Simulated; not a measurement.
# SnP: phonon dispersion

SnP (space group Fm3̄m, No. 225), with a = 5.513 Å. The plot shows phonons computed with PBEsol by linear response on a 4 × 4 × 4 mesh of wavevectors (a plane-wave cutoff of 420 eV and 16 × 16 × 16 k-points), at the computed lattice constants. The density of states beside it is slightly smoothed.

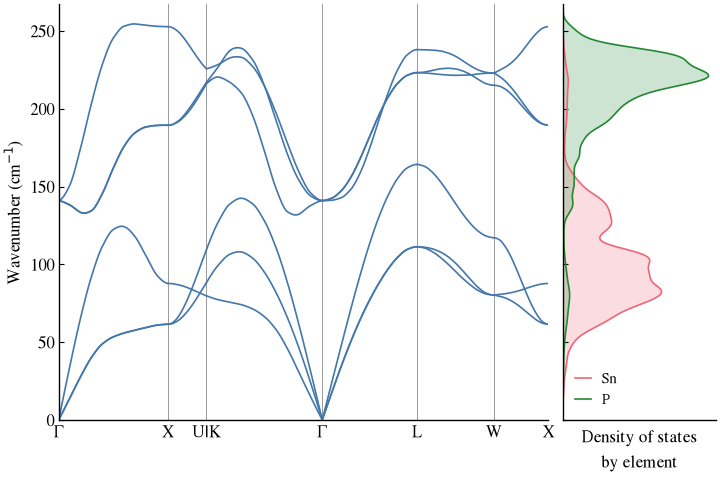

The primitive cell holds two atoms, which makes six branches: three acoustic ones and three optical ones. In the lowest 30 % of the frequency range Sn has 90 % of the density of states, in the highest quarter P has 96 %. The density of states peaks near 221 cm⁻¹; half of all modes lie below 148 cm⁻¹. The slopes of the acoustic branches next to Γ give speeds of sound towards X of 2.3 km/s for the two transverse waves and 5.6 km/s for the longitudinal one. Along Γ–X, for example, the two lowest branches coincide: they are the transverse acoustic pair, which reaches 61.5 cm⁻¹ at X.

The run says nothing on whether this crystal structure is the stable one.

Measured cost: 8.9 min on 4 threads of Arm Neoverse V1, shared host (DFPT phonons, PBEsol, SnP, 2 atoms, k-mesh 16×16×16, cutoff 420 eV, q-mesh 4×4×4).
